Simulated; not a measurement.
# Charge state −1 of Cd_i (6-fold void) in CdS (P6_3mc), part 2 of 2

Aim: the structure, spin and electronic states of Cd_i (6-fold void) in CdS (P6_3mc) with charge −1. The model is a cell of 72 host atoms with 1 Cd put in.

Plane-wave PAW DFT, r2SCAN; relaxation and single points of a defect supercell at fixed charge in a uniform background.

So far: The structure; Relaxing the atoms, r2SCAN.

## Step 2: Relaxing the atoms, r2SCAN (continued)

Level of this step: plane-wave PAW DFT, r2SCAN; relaxation of all atoms of a defect supercell at fixed charge in a uniform background; PAW set soft_1.

Step by step:

```tsv
step	energy less that of the first step (eV)	largest force component (eV/Å)
1	0.0000	1.1845
2	-1.2581	0.2791
3	-1.3373	0.0697
4	-1.3425	0.0296
5	-1.3409	0.0506
6	-1.3434	0.0196
```

Relaxation step 5 was tried and not accepted.

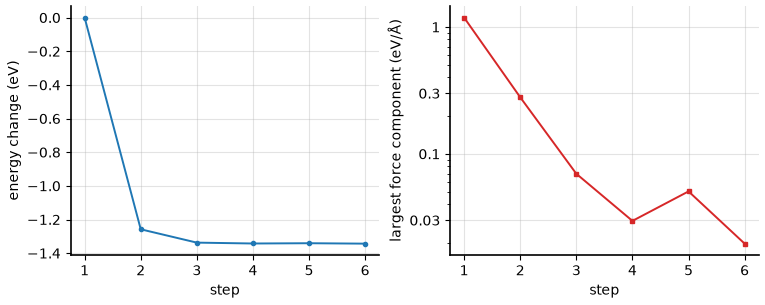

Energy and largest force along the relaxation.

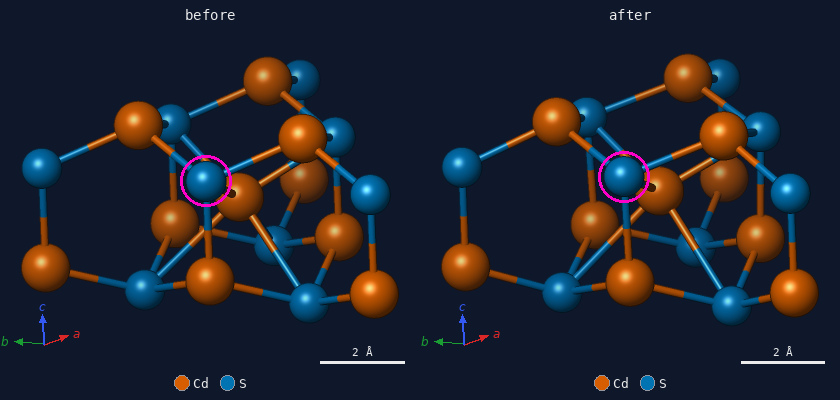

Before and after: the atoms that start within 5 Å of the centre. S36, which moves most, is ringed if it is among them.

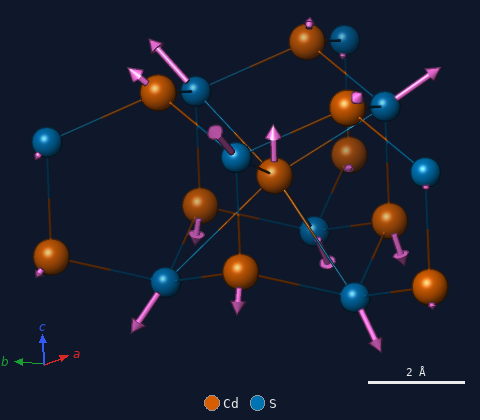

Displacements in the relaxation from the typed sites near the centre, exaggerated, the mean shift taken out; the longest in the cell stands for 0.17 Å.

The atoms that moved most (Å, from the sites as typed, ahead of the random displacement, the mean shift of all atoms taken out):

```tsv
atom	dx	dy	dz	length
S36	-0.117	-0.046	0.121	0.174
S68	-0.024	0.132	0.104	0.169
S60	0.110	-0.074	0.084	0.157
S71	0.072	0.031	-0.122	0.145
Cd49	0.004	0.104	0.101	0.145
Cd9	-0.087	-0.052	0.102	0.144
S47	-0.072	0.042	-0.113	0.141
Cd57	0.091	-0.054	0.090	0.139
```

The largest force component ends at 0.0196 eV/Å, within the tolerance of 0.02 eV/Å. The energy fell by 1.34 eV, counted from the randomly displaced start.

Neighbours of Cd73 at the end:

```tsv
atom	distance (Å)
S60	2.825
Cd34	2.834
S68	2.835
S36	2.836
Cd66	2.837
Cd58	2.850
Cd65	3.160
Cd33	3.175
Cd41	3.202
```

## Step 3: Single point

Defect states can disperse in a cell of this size, so the energy is taken again at a 2×2×2 shifted mesh, on the relaxed structure. This run also reports how far each state near the gap is spread, and the spin density at the nuclei.

The sampling is now a 2×2×2 shifted mesh.

Input file qm1_M1.point/input.yaml:

```yaml
crystal:
  checkpoint: "../qm1_M1.relax.run"
  host: checkpoint
total_charge: -1
basis:
  ecutwfc: 500
  xc_grid: 2
hamiltonian:
  xc: r2scan
  pseudopotentials: { kind: paw, paw: { folder: soft_1 } }
kpoints:
  mp_grid: { grid: [2, 2, 2], shift: [0.5, 0.5, 0.5] }
magnetization:
  spin_polarized: true
  initial_magnetization: 1
  spin_locking: { lock_magnetization: hard }
scf:
  occupations: { method: fermi_dirac, width: 0.01 }
  max_iter: 80
output:
  forces: true
  eigenvalues: true
  charged_corrections:
    epsilon: [6.29, 6.29, 6.38]
    static_epsilon: [9.82, 9.82, 10.49]
    defect_position: [0.666667, 0.666667, 0.09425]
  eigenstates: { localisation: true }
  populations: true
  efg: {}
checkpoint:
  read: "../qm1_M1.relax.run"
  write: "../qm1_M1.point.run"
  compress: false
  write_wavefunctions: false
  write_every: 100000
```

Command:

```sh
$ dft run input.yaml --threads 6 --pin off --max-ram 37683MiB --backend cuda --events-out ev --progress --plain --runs-dir out
```

Numbers of over 12 decimals in the logs are rounded to 6 here.

The program printed:

```text
[...]
crystal.checkpoint: the structure is that of <dir>, a `relax` run, at its step 6: its result, under r2scan at a charge of -1 e; 73 atoms read, 0 with a starting moment; crystal.structure_sha256 for this input is
Cd: output.efg is read without spin–orbit coupling, which moves field gradients at and beside such atoms by some per cent and up to a factor of two; PAW files take it under magnetization.noncollinear and magnetization.spin_orbit
[...]
concurrent solve slots: 4 of 6 are kept, ahead of what memory takes: no pass of the eigensolver takes more rounds on 4
[...]
GPU FFT provider: cuFFT
GPU libraries: cuBLAS 13.8.2, cuFFT 12.4.0, cuSOLVER 12.3.4
Crystal: 73 atoms, lattice volume = 1829.072 Å³
Basis set: ecut = 500 eV, 46549 PW (Γ), exchange–correlation on 192×192×200 points (8 copies of the dense FFT grid, shifted against one another)
Bands: 575, of which v1, the nominal top of the filled ones, is band 479 counted from 1 (478 counted from 0)
Symmetry: 1 space group operations
[...]
k-points: 4 of 8 (time reversal used)
[...]
Stability of the state it starts from, as read at its close in the collinear treatment: not read, because the mixer in use, unlike msr1, does not test its closes by its own steps (another_mixer); its run was given moments
Starting moments: Σ|m| = 1 μB on 73 of 73 sites; this step starts from the density that it was given
[...]
GPU buffer pool allocated for 921600 grid points (all kernels)
[...]
SCF iter  11: F=-338581.067552 eV  HF=-338581.067552 eV  |F-HF|=1.33e-8  |Δ(HF+E_count)|=   1.22e-7  Δρ=4.54e-7 (↑4.54e-7 ↓4.42e-7)  dr2=1.36e-8  dr2_τ=1.25e-10  dr2_m=1.77e-10  M=1.000 μB ∫|m|=1.032 μB  ethr=4.10e-12  ⟨swp⟩=4.0  Hψ=12711  notcnv=0
SCF 1 converged in 11 iterations: F = -338581.067552 eV  dr2 = 1.36e-8
[...]
this state was not tested for a lower state beside it, because the mixer in use, unlike msr1, does not test its closes by its own steps (another_mixer; see scf.mixing.algorithm and scf.lower_state_search)
SCF converged after 11 iterations
Magnetization: 1.0000 μB (479.0000 up, 478.0000 down)
Absolute magnetization: 1.0416 μB (∫|ρ↑−ρ↓|, with the PAW one-centre terms)
[...]
Per-site moments (μB) at R_I (Å): [(0.00483688, 1.046546), (0.00513731, 1.047451), (0.00961421, 1.044649), [... 70 left out ...]
Free energy (F): -338581.067552 eV
[...]
Internal energy: -338581.067552 eV  (E = F + TS)
E sigma→0 (E₀):  -338581.067552 eV
Fermi energy:    9.110568 (↑ 9.445099, ↓ 8.574869) eV
[...]
--- Forces (eV/Å), atoms counted from 1 ---
  atom   1  Cd    -0.01293897     0.00786474     0.02348323
  atom   2  Cd     0.00511502    -0.01289811     0.01110874
  [... 30 atoms left out ...]
  atom  33  Cd    -0.01870289     0.00186646     0.04108682
  atom  34  Cd    -0.01659554    -0.01095639     0.01092113
  [... 1 atom left out ...]
  atom  36  S      0.06848743    -0.01299122    -0.11635930
  [... 4 atoms left out ...]
  atom  41  Cd    -0.02905153     0.00355537     0.02839766
  [... 16 atoms left out ...]
  atom  58  Cd     0.04832325    -0.02381966     0.02171225
  [... 1 atom left out ...]
  atom  60  S     -0.02754790     0.04995588    -0.05668844
  [... 4 atoms left out ...]
  atom  65  Cd    -0.00940094     0.00105334     0.04703302
  atom  66  Cd     0.00733077     0.01554869     0.00023352
  [... 1 atom left out ...]
  atom  68  S      0.06832998    -0.05047824    -0.07962195
  [... 4 atoms left out ...]
  atom  73  Cd    -0.01275985     0.00199029     0.05903294
  max |Σ_I F_I| component: 8.10e-4 eV/Å
--- PAW observables at the nuclei: V_zz in 10²¹ V/m², potentials from the cell's mean, atoms counted from 1 ---
  [... 64 lines on atoms farther from the defect left out ...]
  atom  33  Cd V_zz =    -3.016083   η = 0.1946   by run symmetry: allowed
            electrostatic potential = -7704.187674 V   contact ρ = 1092710.285690 e/Å³   contact ρ_s (e/Å³): all electrons +1.400722, valence +1.390519
  atom  34  Cd V_zz =    -7.222237   η = 0.8157   by run symmetry: allowed
[...]
atom  36  S  V_zz =    -1.773106   η = 0.9540   by run symmetry: allowed
[...]
atom  41  Cd V_zz =    -2.856511   η = 0.3603   by run symmetry: allowed
[...]
atom  58  Cd V_zz =    -6.627624   η = 0.9843   by run symmetry: allowed
[...]
atom  60  S  V_zz =    +1.808831   η = 0.6906   by run symmetry: allowed
[...]
atom  65  Cd V_zz =    -2.957758   η = 0.1728   by run symmetry: allowed
[...]
atom  66  Cd V_zz =    -7.101991   η = 0.8231   by run symmetry: allowed
[...]
atom  68  S  V_zz =    +1.725360   η = 0.9829   by run symmetry: allowed
[...]
atom  73  Cd V_zz =    +1.091059   η = 0.1799   by run symmetry: allowed
[...]
F Makov-Payne    = n/a  (the rows are of the electrons' constant alone; dft place-levels tells what screens the charge)
[...]
--- Band table (eV; the first three rows and the last of 8) ---
[...]
[... further k-points left out ...]
--- Löwdin populations: 73 sites ---
  site symbol       q [e]    m [muB]
     0     Cd     18.7215     0.0204
     1     Cd     18.7187     0.0205
  [... 30 atoms left out ...]
    32     Cd     18.7387     0.0150
    33     Cd     18.7663     0.0114
  [... 1 atom left out ...]
    35      S      7.1359     0.0123
  [... 4 atoms left out ...]
    40     Cd     18.7340     0.0115
  [... 16 atoms left out ...]
    57     Cd     18.7570     0.0062
  [... 1 atom left out ...]
    59      S      7.1349     0.0135
  [... 4 atoms left out ...]
    64     Cd     18.7406     0.0156
    65     Cd     18.7650     0.0110
  [... 1 atom left out ...]
    67      S      7.1342     0.0123
  [... 4 atoms left out ...]
    72     Cd     19.5292     0.0591
  spilling = 0.007224 (of n_electrons = 957.000000)
```

Wall time 43 s (1 × NVIDIA H100 80GB HBM3 with 6 threads of AMD EPYC 7R13 (Zen 3), shared host); peak memory 6.1 GiB; 3.4 min of CPU time.

The column dr2 measures how far the density is from self-consistency, as an energy; F and HF (Harris–Foulkes) agree once it is small.

Under r2SCAN at a 2×2×2 shifted mesh the largest force component on this structure is 0.12 eV/Å, so it isn't at rest in these settings.

From eigenstates.tsv, first k-point; energies on the run's zero. The participation number counts the atoms that a state is spread over, of 73; bands count from 0.

```tsv
spin	band	energy (eV)	occupation	participation	largest share on	share
down	472	6.106	1.00	46.4	S23	0.04
down	473	6.127	1.00	46.2	S48	0.04
down	474	6.138	1.00	49.8	S64	0.04
down	475	6.281	1.00	51.2	S7	0.03
down	476	6.321	1.00	50.3	S48	0.03
down	477	8.191	1.00	8.8	Cd73	0.29
down	478	9.295	0.00	69.5	Cd73	0.03
down	479	9.745	0.00	57.2	Cd57	0.04
down	480	9.822	0.00	50.9	Cd33	0.05
down	481	10.027	0.00	35.4	Cd65	0.07
down	482	10.104	0.00	44.5	Cd34	0.07
up	473	6.116	1.00	46.5	S48	0.04
up	474	6.127	1.00	49.8	S64	0.04
up	475	6.270	1.00	51.2	S7	0.03
up	476	6.310	1.00	50.3	S48	0.03
up	477	8.144	1.00	8.7	Cd73	0.29
up	478	9.263	1.00	69.6	Cd73	0.03
up	479	9.720	0.00	57.7	Cd57	0.04
up	480	9.796	0.00	51.2	Cd33	0.05
up	481	10.002	0.00	35.8	Cd65	0.07
up	482	10.078	0.00	43.6	Cd34	0.08
up	483	10.177	0.00	58.4	Cd73	0.03
```

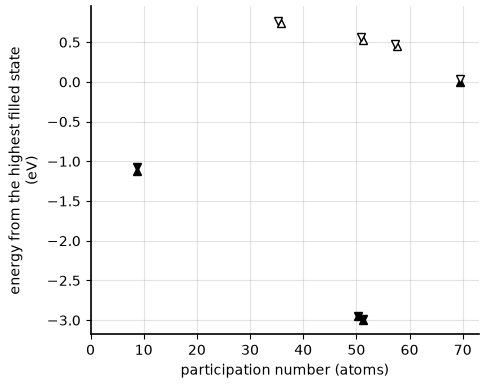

States next to the filling edge at the first k-point: energy against spread. Filled marks are occupied, open marks empty; triangles up and down are the spins.

Löwdin populations of the atoms near the centre, and their excess over far atoms of the same element, which can also hold differences between inequivalent host sites (the log counts sites from 0):

```tsv
atom	distance from the centre (Å)	electrons	excess
Cd73	0.12	19.529	0.810
Cd34	2.77	18.766	0.047
Cd66	2.78	18.765	0.046
Cd58	2.80	18.757	0.038
S60	2.88	7.135	0.011
S36	2.89	7.136	0.012
S68	2.89	7.134	0.010
Cd65	3.24	18.741	0.021
```

The atoms' spheres hold 0.49 of the 1 μB, none over 0.03 μB.

Isotropic hyperfine couplings from the contact spin densities (Fermi contact term with core polarisation, no dipolar part), the largest:

```tsv
atom	isotope	distance from the centre (Å)	contact spin density (e/Å³)	A (MHz)
Cd73	111Cd	0.12	6.97	-983.2
Cd2	111Cd	6.48	1.85	-261.0
Cd1	111Cd	6.69	1.78	-251.5
Cd5	111Cd	7.88	1.78	-251.3
Cd6	111Cd	8.44	1.76	-248.0
Cd13	111Cd	6.68	1.70	-240.0
Cd53	111Cd	6.68	1.68	-236.9
Cd10	111Cd	6.48	1.64	-231.5
Cd50	111Cd	6.48	1.62	-229.1
Cd30	111Cd	7.30	1.60	-226.4
```

From the caveats of place-levels on the r2SCAN run of this state at a 2×2×2 shifted mesh, each cut to its opening words:

- charge −1 (1 μB): it parts from the run at its places by a charge that spreads by about 4.7 Å along one vector (1.9 Å or more is wide), by its potential at epsilon [6.29, 6.29, [...]
- charge −1 (1 μB): a band-filling correction moves a carrier to the host's band edge, which changes its energy by -1.039 eV
- charge −1 (1 μB): its displacements don't fall off away from the defect: farther atoms stand 0.046 Å off the host's places
- charge −1 (1 μB): its moments are held at its close (magnetization.spin_locking), by a field of 0.155 eV a Bohr magneton, and its energy and levels are of the state that this [...]
- charge −1 (1 μB): flagged: stability check not made

## Step 4: Results

| Item | Value |
| --- | --- |
| charge | −1 |
| total moment | 1.00 μB, locked in the input |
| energy gained in the first finished relaxation of this state as set up | 1.34 eV, from the start as set up |
| largest displacement from the places given at the start | 0.17 Å |
| neighbours of Cd73 | S 2.83, Cd 2.83, S 2.84, S 2.84, Cd 2.84, Cd 2.85 Å |
| states at the filling edge | highest filled above lowest empty |

What this shows: At charge −1 the cell relaxes by 1.34 eV from its start (a figure that depends in part on that start) in its first finished relaxation; after the last one (r2SCAN) atoms stand up to 0.17 Å from the places given at the start. place-levels (r2SCAN) holds charge −1 at 1 μB, and puts (0/−1) at 1.65 eV (with band filling) (no change of the lowest state) above the valence top, with a gap of 1.63 eV. The energy fell by 1.343 eV from the randomly displaced start; against the sites as typed, S36 ends farthest off, by 0.17 Å, once the mean shift is taken out. Against a neutral run at the same places, place-levels reads the difference in charge as wide (4.68 Å where it is widest against the cell, wide from 1.87 Å); the carrier so read can be that of either run. Under r2SCAN at a 2×2×2 shifted mesh, the highest filled level lies above the lowest empty one, over k-points or spin channels, under a smearing of 0.01 eV. Under r2SCAN at a 2×2×2 shifted mesh, the place-levels run that reads this state adds a band-filling term of -1.04 eV, which it does where it finds carriers beyond a band edge of the host. Under r2SCAN the spin or a carrier reads as spread out; as far as it is, those hyperfine couplings shrink as the cell grows and aren't those of a centre alone. Keep in mind: r2SCAN makes the gap too small and tends to spread out bound carriers; spin–orbit coupling, which can matter with heavy atoms, is left out; force components of up to 0.12 eV/Å remain in a run at the final settings.

[Logs are printed without paths, hosts, clocks, repeated set-up lines and the standing remarks that a program may print on its own settings, such as how far it seeks lower states.]

[Hosts, paths, dates, database ids (printed as entryN), source tags and the programs' standing remarks are cut or masked in the printed files.]

[A defect's name tells the site on which it was built; relaxed atoms can leave that site.]

[For some hosts the program warned that the k-mesh of the response run may be too coarse for force constants and the static dielectric constant; such warnings are not shown here.]
